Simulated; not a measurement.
**BGeH (singlet): correlated methods under varied settings at distance B2–H3 = 1.075 Å**

What do other methods and options give for BGeH (singlet) at this geometry, and how long do they take?

Computed with an electronic-structure code, Gaussian basis. Level: the settings change from run to run.

28 further runs of the same task are left out: 2 for a mislabelled method, 1 for a known fault of the program, 22 that didn't finish, 3 set aside as unsound or not needed.

**1. The geometry**

The geometry derives from a PBE0/def2-TZVP stationary point (not a proven minimum). One bond is set to the value named and the two fragments are kept rigid. No spin-orbit coupling is included. The filled d shell of Ge may be among the frozen orbitals whatever the setting's name suggests; the logs give the count.

3 atoms, charge 0, spin multiplicity 1.

Atoms are counted from 1 here; the program's logs count them from 0.

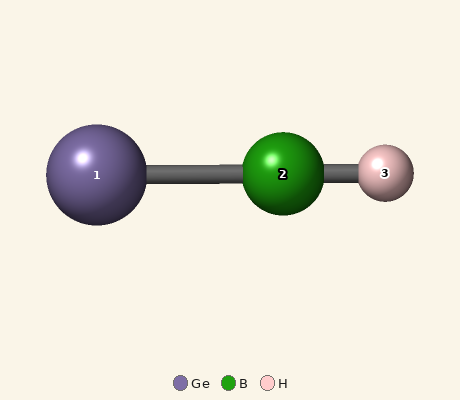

The geometry (germanium purple, boron green, hydrogen pink); atoms are numbered from 1 in the order of the file.

**2. BCCD(T) on RHF/cc-pVTZ**

in.yaml

```yaml
crystal:
  periodic: [false, false, false]
  atoms:
    - {symbol: Ge, position_ang: [0.000000, 0.000000, 1.666873]}
    - {symbol: B, position_ang: [0.000000, 0.000000, -0.295937]}
    - {symbol: H, position_ang: [0.000000, 0.000000, -1.370937]}
basis:
  gaussian: {orbitals: cc-pVTZ}
magnetization: {spin_polarized: false}
correlation: {method: bccd_t, electrons: outside_noble_gas}
scf: {lower_state_search: off}
```

Launch:

```bash
> dft run in.yaml --threads 1 --pin off --events-out ev --progress --plain --max-ram 2393MiB
```

The program printed:

```text
Functional definition: HF
  name "HF"
  cite "Fock, Z. Phys. 61, 126 (1930) doi:10.1007/BF01340294"
  parent pbe
  exchange = exact_x
  correlation = 0
these checks for a lower state are left out or cut short: stability, starts, cluster_reference, orbital_swaps, neighbouring_geometries, increment
537 factors; integrals over basis functions are off by at most 1.5e-3 eV
mean field evaluation 1: about -57157.9833 eV, gradient 1.1e1 eV
mean field evaluation 2: about -57158.0357 eV, gradient 1.1e1 eV
mean field evaluation 4: about -57158.6830 eV, gradient 1.7e0 eV
mean field evaluation 8: about -57158.6949 eV, gradient 1.1e-1 eV
mean field -57158.69511255 eV, -2100.5433018310 hartree, gradient 2.2e-6 eV, S^2 0.000000; 0 other end points of the search recorded, 0 dependent functions left out
15 core orbitals not correlated: weight in the atoms' cores, before any rotation towards them, 1.000 or more for the frozen orbitals, at most 0.000 for the correlated occupied ones
reference -57158.69511255 eV, -2100.5433018310 hartree; 4, 4 occupied and 68, 68 virtual orbitals, 537 factors
second order -4.54200870 eV of doubles, -0.00000000 eV of singles
cycle   1  -5.09697453 eV  change   -5.5e-1 eV  update   8.0e-2
cycle   2  -5.33510688 eV  change   -2.4e-1 eV  update   3.5e-2
cycle   3  -5.38662769 eV  change   -5.2e-2 eV  update   1.8e-2
cycle   4  -5.38787118 eV  change   -1.2e-3 eV  update   8.7e-3
cycle   5  -5.38983826 eV  change   -2.0e-3 eV  update   5.3e-3
cycle   6  -5.39155694 eV  change   -1.7e-3 eV  update   3.6e-3
cycle   7  -5.39323354 eV  change   -1.7e-3 eV  update   1.8e-3
cycle   8  -5.39346246 eV  change   -2.3e-4 eV  update   6.8e-4
cycle   9  -5.39323540 eV  change    2.3e-4 eV  update   3.1e-4
cycle  10  -5.39317832 eV  change    5.7e-5 eV  update   1.3e-4
cycle  11  -5.39321881 eV  change   -4.0e-5 eV  update   4.7e-5
cycle  12  -5.39321608 eV  change    2.7e-6 eV  update   1.4e-5
cycle  13  -5.39321504 eV  change    1.0e-6 eV  update   5.1e-6
perturbative correction -0.27853207 eV, -0.0102358646 hartree
Total energy: -57164.36685966 eV, -2100.7517346928 hartree
Checks for a lower state left out: stability, starts, cluster_reference, orbital_swaps, neighbouring_geometries, increment
```

Run time: 1.5 s. Hardware: 1 thread of Arm Neoverse V2, shared host.

From the report: correlation -5.6717 eV; largest double amplitude 0.15.

**3. CCSD on RHF/aug-cc-pVDZ**

in.yaml: that of step 2 with these lines changed.

```diff
@@ -7,5 +7,5 @@
 basis:
-  gaussian: {orbitals: cc-pVTZ}
+  gaussian: {orbitals: aug-cc-pVDZ}
 magnetization: {spin_polarized: false}
-correlation: {method: bccd_t, electrons: outside_noble_gas}
-scf: {lower_state_search: off}
+correlation: {method: ccsd, electrons: outside_noble_gas}
+scf: {omitted_lower_state_checks: [cluster_reference]}
```

Launched as before.

The program printed:

```text
Functional definition: HF
  name "HF"
  cite "Fock, Z. Phys. 61, 126 (1930) doi:10.1007/BF01340294"
  parent pbe
  exchange = exact_x
  correlation = 0
these checks for a lower state are left out or cut short: cluster_reference
723 factors; integrals over basis functions are off by at most 1.2e-3 eV
mean field evaluation 1: about -57155.8923 eV, gradient 1.1e1 eV
mean field evaluation 2: about -57155.9084 eV, gradient 1.1e1 eV
mean field evaluation 4: about -57156.6509 eV, gradient 1.6e0 eV
mean field evaluation 8: about -57156.6666 eV, gradient 4.2e-4 eV
mean field evaluation 16: about -57144.8996 eV, gradient 2.3e0 eV
mean field evaluation 32: about -57145.9497 eV, gradient 6.5e0 eV
mean field -57156.66655486 eV, -2100.4687537110 hartree, gradient 1.9e-6 eV, S^2 0.000000; 6 other end points of the search recorded, 0 dependent functions left out; unrestricted orbitals would lower it
15 core orbitals not correlated: weight in the atoms' cores, before any rotation towards them, 1.000 or more for the frozen orbitals, at most 0.000 for the correlated occupied ones
reference -57156.66655486 eV, -2100.4687537110 hartree; 4, 4 occupied and 49, 49 virtual orbitals, 723 factors
second order -3.83125884 eV of doubles, -0.00000000 eV of singles
cycle   1  -4.44097199 eV  change   -6.1e-1 eV  update   8.1e-2
cycle   2  -4.73063895 eV  change   -2.9e-1 eV  update   3.6e-2
cycle   3  -4.76528305 eV  change   -3.5e-2 eV  update   1.4e-2
cycle   4  -4.76644964 eV  change   -1.2e-3 eV  update   7.7e-3
cycle   5  -4.76806377 eV  change   -1.6e-3 eV  update   5.1e-3
cycle   6  -4.76966329 eV  change   -1.6e-3 eV  update   3.4e-3
cycle   7  -4.77088910 eV  change   -1.2e-3 eV  update   1.7e-3
cycle   8  -4.77121952 eV  change   -3.3e-4 eV  update   7.0e-4
cycle   9  -4.77095965 eV  change    2.6e-4 eV  update   3.0e-4
cycle  10  -4.77103438 eV  change   -7.5e-5 eV  update   1.2e-4
cycle  11  -4.77105679 eV  change   -2.2e-5 eV  update   4.7e-5
cycle  12  -4.77104911 eV  change    7.7e-6 eV  update   1.5e-5
cycle  13  -4.77104065 eV  change    8.5e-6 eV  update   5.8e-6
cycle  14  -4.77103453 eV  change    6.1e-6 eV  update   2.0e-6
Total energy: -57161.43758939 eV, -2100.6440859962 hartree
Checks for a lower state left out: cluster_reference
```

It took 2 s on 1 thread of Arm Neoverse V2, shared host.

From the report: correlation -4.7710 eV; T1 0.018; largest double amplitude 0.11.

**4. CCSD on UHF/aug-cc-pVDZ**

in.yaml: that of step 3 with these lines changed.

```diff
@@ -8,4 +8,5 @@
   gaussian: {orbitals: aug-cc-pVDZ}
-magnetization: {spin_polarized: false}
+magnetization: {spin_polarized: true, initial_magnetization: 0}
 correlation: {method: ccsd, electrons: outside_noble_gas}
 scf: {omitted_lower_state_checks: [cluster_reference]}
+output: {forces: true}
```

Launched as before.

The program printed:

```text
Functional definition: HF
  name "HF"
  cite "Fock, Z. Phys. 61, 126 (1930) doi:10.1007/BF01340294"
  parent pbe
  exchange = exact_x
  correlation = 0
these checks for a lower state are left out or cut short: cluster_reference
723 factors; integrals over basis functions are off by at most 1.2e-3 eV
mean field evaluation 1: about -57155.9072 eV, gradient 8.0e0 eV
mean field evaluation 2: about -57155.9074 eV, gradient 8.0e0 eV
mean field evaluation 4: about -57156.6514 eV, gradient 1.1e0 eV
mean field evaluation 8: about -57156.6666 eV, gradient 3.8e-4 eV
mean field evaluation 16: about -57156.6898 eV, gradient 2.6e-1 eV
mean field evaluation 32: about -57157.5361 eV, gradient 1.1e-1 eV
mean field evaluation 64: about -57156.6666 eV, gradient 1.9e-2 eV
mean field evaluation 96: about -57157.5378 eV, gradient 3.9e-6 eV
mean field evaluation 128: about -57156.7944 eV, gradient 1.3e-2 eV
mean field evaluation 160: about -57156.7611 eV, gradient 7.5e-3 eV
mean field -57157.53775325 eV, -2100.5007696615 hartree, gradient 1.3e-6 eV, S^2 1.013896; 17 other end points of the search recorded, 0 dependent functions left out
15 core orbitals not correlated: weight in the atoms' cores, before any rotation towards them, 0.999 or more for the frozen orbitals, at most 0.000 for the correlated occupied ones
reference -57157.53775325 eV, -2100.5007696615 hartree; 4, 4 occupied and 49, 49 virtual orbitals, 723 factors
second order -3.48865801 eV of doubles, -0.00000000 eV of singles
cycle   1  -4.07977745 eV  change   -5.9e-1 eV  update   7.2e-2
cycle   2  -4.32103244 eV  change   -2.4e-1 eV  update   3.0e-2
cycle   3  -4.33961048 eV  change   -1.9e-2 eV  update   1.2e-2
cycle   4  -4.34127524 eV  change   -1.7e-3 eV  update   8.0e-3
cycle   5  -4.34572557 eV  change   -4.5e-3 eV  update   6.0e-3
cycle   6  -4.34975503 eV  change   -4.0e-3 eV  update   3.4e-3
cycle   7  -4.35130839 eV  change   -1.6e-3 eV  update   1.4e-3
cycle   8  -4.35166362 eV  change   -3.6e-4 eV  update   5.8e-4
cycle   9  -4.35154056 eV  change    1.2e-4 eV  update   2.1e-4
cycle  10  -4.35159290 eV  change   -5.2e-5 eV  update   7.9e-5
cycle  11  -4.35160328 eV  change   -1.0e-5 eV  update   2.8e-5
cycle  12  -4.35160131 eV  change    2.0e-6 eV  update   8.6e-6
cycle  13  -4.35159646 eV  change    4.8e-6 eV  update   3.2e-6
cycle  14  -4.35159367 eV  change    2.8e-6 eV  update   1.3e-6
cycle  15  -4.35159367 eV  change    1.4e-9 eV  update   4.3e-7
cycle  16  -4.35159380 eV  change   -1.3e-7 eV  update   2.2e-7
cycle  17  -4.35159386 eV  change   -5.6e-8 eV  update   1.4e-7
WARN: the results are in doubt because among natural orbitals full CI differs from the method by +0.431 eV
the calculation of the forces begins
Total energy: -57161.88934711 eV, -2100.6606877861 hartree
Atom 0 at     0.000000     0.000000     1.666873 Å, force     0.000000    -0.000000     0.196473 eV/Å
Atom 1 at     0.000000     0.000000    -0.295937 Å, force    -0.000000    -0.000000     4.009951 eV/Å
Atom 2 at     0.000000     0.000000    -1.370937 Å, force    -0.000000     0.000000    -4.206424 eV/Å
Dipole moment:     0.000000     0.000000    -0.123025 e Å
In doubt: among natural orbitals full CI differs from the method by +0.431 eV
Checks for a lower state left out: cluster_reference
```

Wall time 14 s (1 thread of Arm Neoverse V2, shared host).

From the report: ⟨S²⟩ of the determinant 1.014 (pure singlet: 0.00); correlation -4.3516 eV; T1 0.017; largest double amplitude 0.11. The determinant is far from a pure spin state, so its energy mixes those of several spin states (harmless only where they are near-degenerate, as at dissociation). Mind the lines of doubt at the end of the log.

**5. CISD/cc-pVTZ**

in.yaml

```yaml
crystal:
  periodic: [false, false, false]
  atoms:
    - {symbol: Ge, position_ang: [0.000000, 0.000000, 1.666873]}
    - {symbol: B, position_ang: [0.000000, 0.000000, -0.295937]}
    - {symbol: H, position_ang: [0.000000, 0.000000, -1.370937]}
basis:
  gaussian: {orbitals: cc-pVTZ}
correlation: {active_space: {ras: {orbitals: [4, 0, 68], electrons: 8, max_holes: 2, max_particles: 2}, fixed_orbitals: true}}
accuracy: high
```

Launched as before.

The program printed:

```text
Functional definition: HF
  name "HF"
  cite "Fock, Z. Phys. 61, 126 (1930) doi:10.1007/BF01340294"
  parent pbe
  exchange = exact_x
  correlation = 0
1192 factors; integrals over basis functions are off by at most 4.2e-9 eV
mean field evaluation 1: about -57157.9798 eV, gradient 1.1e1 eV
mean field evaluation 2: about -57158.0348 eV, gradient 1.1e1 eV
mean field evaluation 4: about -57158.6832 eV, gradient 1.7e0 eV
mean field evaluation 8: about -57158.6949 eV, gradient 1.1e-1 eV
mean field evaluation 16: about -57158.6951 eV, gradient 1.4e-8 eV
mean field evaluation 32: about -57158.0330 eV, gradient 1.1e1 eV
mean field -57158.69512024 eV, -2100.5433021138 hartree, gradient 1.4e-8 eV, S^2 0.000000; 2 other end points of the search recorded, 0 dependent functions left out
reference -57158.69512024 eV, -2100.5433021138 hartree; 19, 19 occupied and 68, 68 virtual orbitals, 1192 factors
state -57163.68299847 eV, -2100.7266032579 hartree
Total energy: -57163.68299847 eV, -2100.7266032579 hartree
```

It took 4.5 s on 1 thread of Arm Neoverse V2, shared host.

From the report: 28,117 determinants.

**6. CCSD(T) on RHF/cc-pVTZ**

in.yaml: that of step 5 with these lines changed.

```diff
@@ -8,3 +8,4 @@
   gaussian: {orbitals: cc-pVTZ}
-correlation: {active_space: {ras: {orbitals: [4, 0, 68], electrons: 8, max_holes: 2, max_particles: 2}, fixed_orbitals: true}}
+magnetization: {spin_polarized: false}
+correlation: {method: ccsd_t, electrons: outside_noble_gas}
 accuracy: high
```

Same command.

The program printed:

```text
Functional definition: HF
  name "HF"
  cite "Fock, Z. Phys. 61, 126 (1930) doi:10.1007/BF01340294"
  parent pbe
  exchange = exact_x
  correlation = 0
1192 factors; integrals over basis functions are off by at most 4.2e-9 eV
mean field evaluation 1: about -57157.9798 eV, gradient 1.1e1 eV
mean field evaluation 2: about -57158.0348 eV, gradient 1.1e1 eV
mean field evaluation 4: about -57158.6832 eV, gradient 1.7e0 eV
mean field evaluation 8: about -57158.6949 eV, gradient 1.1e-1 eV
mean field evaluation 16: about -57158.6951 eV, gradient 1.4e-8 eV
mean field evaluation 32: about -57158.6951 eV, gradient 1.4e-6 eV
mean field evaluation 64: about -57158.6951 eV, gradient 4.0e-3 eV
mean field -57158.69512024 eV, -2100.5433021138 hartree, gradient 1.4e-8 eV, S^2 0.000000; 2 other end points of the search recorded, 0 dependent functions left out; unrestricted orbitals would lower it
15 core orbitals not correlated: weight in the atoms' cores, before any rotation towards them, 1.000 or more for the frozen orbitals, at most 0.000 for the correlated occupied ones
reference -57158.69512024 eV, -2100.5433021138 hartree; 4, 4 occupied and 68, 68 virtual orbitals, 1192 factors
second order -4.54204602 eV of doubles, -0.00000000 eV of singles
cycle   1  -5.08597512 eV  change   -5.4e-1 eV  update   8.0e-2
cycle   2  -5.35042650 eV  change   -2.6e-1 eV  update   3.5e-2
cycle   3  -5.39663818 eV  change   -4.6e-2 eV  update   1.6e-2
cycle   4  -5.39860144 eV  change   -2.0e-3 eV  update   7.9e-3
cycle   5  -5.40026094 eV  change   -1.7e-3 eV  update   5.0e-3
cycle   6  -5.40119504 eV  change   -9.3e-4 eV  update   3.2e-3
cycle   7  -5.40277267 eV  change   -1.6e-3 eV  update   1.6e-3
cycle   8  -5.40301139 eV  change   -2.4e-4 eV  update   6.4e-4
cycle   9  -5.40271234 eV  change    3.0e-4 eV  update   3.0e-4
cycle  10  -5.40276269 eV  change   -5.0e-5 eV  update   1.1e-4
cycle  11  -5.40279030 eV  change   -2.8e-5 eV  update   3.9e-5
cycle  12  -5.40278724 eV  change    3.1e-6 eV  update   1.1e-5
cycle  13  -5.40277803 eV  change    9.2e-6 eV  update   4.0e-6
cycle  14  -5.40277611 eV  change    1.9e-6 eV  update   1.5e-6
cycle  15  -5.40277520 eV  change    9.1e-7 eV  update   7.5e-7
cycle  16  -5.40277516 eV  change    3.8e-8 eV  update   3.0e-7
cycle  17  -5.40277518 eV  change   -1.7e-8 eV  update   1.2e-7
cycle  18  -5.40277512 eV  change    5.6e-8 eV  update   1.0e-7
cycle  19  -5.40277508 eV  change    4.5e-8 eV  update   8.0e-8
cycle  20  -5.40277503 eV  change    4.5e-8 eV  update   8.9e-8
cycle  21  -5.40277484 eV  change    2.0e-7 eV  update   1.8e-7
cycle  22  -5.40277470 eV  change    1.4e-7 eV  update   1.1e-7
cycle  23  -5.40277463 eV  change    6.9e-8 eV  update   7.2e-8
cycle  24  -5.40277462 eV  change    1.5e-8 eV  update   3.5e-8
cycle  25  -5.40277462 eV  change    1.3e-9 eV  update   1.6e-8
cycle  26  -5.40277461 eV  change    3.3e-9 eV  update   7.8e-9
cycle  27  -5.40277461 eV  change    3.9e-9 eV  update   5.4e-9
cycle  28  -5.40277461 eV  change    1.7e-9 eV  update   3.8e-9
cycle  29  -5.40277460 eV  change    2.9e-9 eV  update   1.9e-9
cycle  30  -5.40277460 eV  change   9.8e-11 eV  update  3.3e-10
perturbative correction -0.26931591 eV, -0.0098971771 hartree
Total energy: -57164.36721075 eV, -2100.7517475954 hartree
```

Run time: 5.5 s. Hardware: 1 thread of Arm Neoverse V2, shared host; peak memory 0.3 GiB.

From the report: correlation -5.6721 eV; T1 0.019; largest double amplitude 0.15.

**7. CCSD/cc-pVTZ**

in.yaml: that of step 6 with these lines changed.

```diff
@@ -9,3 +9,5 @@
 magnetization: {spin_polarized: false}
-correlation: {method: ccsd_t, electrons: outside_noble_gas}
+hamiltonian: {xc: {name: r2SCAN}}
+correlation: {method: ccsd, electrons: valence}
 accuracy: high
+scf: {lower_state_search: light}
```

Same command.

The program printed:

```text
Functional definition: r2SCAN
  name "r2SCAN"
  cite "Furness, Kaplan, Ning, Perdew & Sun, J. Phys. Chem. Lett. 11, 8208 (2020) doi:10.1021/acs.jpclett.0c02405"
  cite "Furness, Kaplan, Ning, Perdew & Sun, J. Phys. Chem. Lett. 11, 9248 (2020) doi:10.1021/acs.jpclett.0c03077"
  parent r2scan
  parameter k0 = 0.174
  parameter k1 = 0.065
  parameter a1 = 4.9479
  exchange = r2scan_x(k0 = k0, k1 = k1, a1 = a1)
  correlation = r2scan_c
1192 factors; integrals over basis functions are off by at most 4.2e-9 eV
mean field evaluation 1: about -57203.9294 eV, gradient 2.9e1 eV
mean field evaluation 2: about -57203.9210 eV, gradient 2.9e1 eV
mean field evaluation 4: about -57206.8488 eV, gradient 4.4e0 eV
mean field evaluation 8: about -57206.9171 eV, gradient 1.4e0 eV
mean field evaluation 16: about -57206.9071 eV, gradient 6.2e-7 eV
mean field evaluation 32: about -57206.9071 eV, gradient 1.6e-7 eV
mean field -57206.90709906 eV, -2102.3150596560 hartree, gradient 9.5e-8 eV, S^2 0.000000; 4 other end points of the search recorded, 0 dependent functions left out; unrestricted orbitals would lower it
mean field evaluation 64: about -57158.4030 eV, gradient 1.5e1 eV
unrestricted determinant -57159.58924116 eV, -2100.5761604514 hartree, S^2 1.0161
10 core orbitals not correlated: weight in the atoms' cores, before any rotation towards them, 1.000 or more for the frozen orbitals, at most 0.000 for the correlated occupied ones
reference -57158.17851422 eV, -2100.5243171928 hartree; 9, 9 occupied and 68, 68 virtual orbitals, 1192 factors
second order -7.11858624 eV of doubles, -0.41307568 eV of singles
cycle   1  -7.39781746 eV  change    1.2e-1 eV  update   8.6e-2
cycle   2  -7.73110558 eV  change   -3.3e-1 eV  update   3.4e-2
cycle   3  -7.79526868 eV  change   -6.4e-2 eV  update   1.8e-2
cycle   4  -7.79667574 eV  change   -1.4e-3 eV  update   7.9e-3
cycle   5  -7.80097363 eV  change   -4.3e-3 eV  update   4.9e-3
cycle   6  -7.79987127 eV  change    1.1e-3 eV  update   3.2e-3
cycle   7  -7.80174712 eV  change   -1.9e-3 eV  update   1.5e-3
cycle   8  -7.80206731 eV  change   -3.2e-4 eV  update   6.2e-4
cycle   9  -7.80184070 eV  change    2.3e-4 eV  update   2.6e-4
cycle  10  -7.80183758 eV  change    3.1e-6 eV  update   9.0e-5
cycle  11  -7.80187055 eV  change   -3.3e-5 eV  update   3.0e-5
cycle  12  -7.80186638 eV  change    4.2e-6 eV  update   9.7e-6
cycle  13  -7.80186773 eV  change   -1.3e-6 eV  update   3.2e-6
cycle  14  -7.80186464 eV  change    3.1e-6 eV  update   1.1e-6
cycle  15  -7.80186442 eV  change    2.2e-7 eV  update   4.3e-7
cycle  16  -7.80186429 eV  change    1.3e-7 eV  update   2.0e-7
cycle  17  -7.80186433 eV  change   -4.0e-8 eV  update   9.8e-8
cycle  18  -7.80186436 eV  change   -2.5e-8 eV  update   8.3e-8
cycle  19  -7.80186429 eV  change    6.3e-8 eV  update   6.4e-8
cycle  20  -7.80186422 eV  change    7.3e-8 eV  update   5.2e-8
cycle  21  -7.80186425 eV  change   -2.5e-8 eV  update   4.5e-8
cycle  22  -7.80186423 eV  change    2.0e-8 eV  update   2.8e-8
cycle  23  -7.80186354 eV  change    6.9e-7 eV  update   2.7e-7
cycle  24  -7.80186341 eV  change    1.2e-7 eV  update   1.3e-7
cycle  25  -7.80186327 eV  change    1.4e-7 eV  update   5.7e-8
cycle  26  -7.80186326 eV  change    7.2e-9 eV  update   2.2e-8
cycle  27  -7.80186324 eV  change    1.8e-8 eV  update   8.6e-9
cycle  28  -7.80186324 eV  change    3.2e-9 eV  update   3.8e-9
cycle  29  -7.80186324 eV  change   5.1e-12 eV  update   1.4e-9
Total energy: -57165.98037746 eV, -2100.8110303786 hartree
```

Wall time 26 s (1 thread of Arm Neoverse V2, shared host); peak memory 0.32 GiB.

From the report: correlation -7.8019 eV; T1 0.011; largest double amplitude 0.15. The orbitals are Kohn-Sham ones, so correlation energy and T1 don't compare with those on Hartree-Fock orbitals.

**8. All runs side by side**

 † marks a result that the program doubts.

| level | correlated | functions | energy (eV) | time |
| --- | --- | --- | --- | --- |
| BCCD(T) on RHF/cc-pVTZ | outside noble gas | 87 | -57164.3669 | 1.5 s |
| CCSD on RHF/aug-cc-pVDZ | outside noble gas | 68 | -57161.4376 | 2 s |
| CCSD on UHF/aug-cc-pVDZ † | outside noble gas | 68 | -57161.8893 | 14 s |
| CISD/cc-pVTZ | outside noble gas | 87 | -57163.6830 | 4.5 s |
| CCSD(T) on RHF/cc-pVTZ | outside noble gas | 87 | -57164.3672 | 5.5 s |
| CCSD/cc-pVTZ (on r2SCAN orbitals) | valence | 87 | -57165.9804 | 26 s |

**9. Outcome**

| quantity | value |
| --- | --- |
| runs | 6 |
| quickest | BCCD(T) on RHF/cc-pVTZ, 1.5 s |
| slowest | CCSD/cc-pVTZ (on r2SCAN orbitals), 26 s |

Total energies in different bases, with other cores or another treatment of relativity can't be set against each other. CCSD/cc-pVTZ (on r2SCAN orbitals) took 17 times as long as BCCD(T) on RHF/cc-pVTZ; the jobs differ in more than the method.
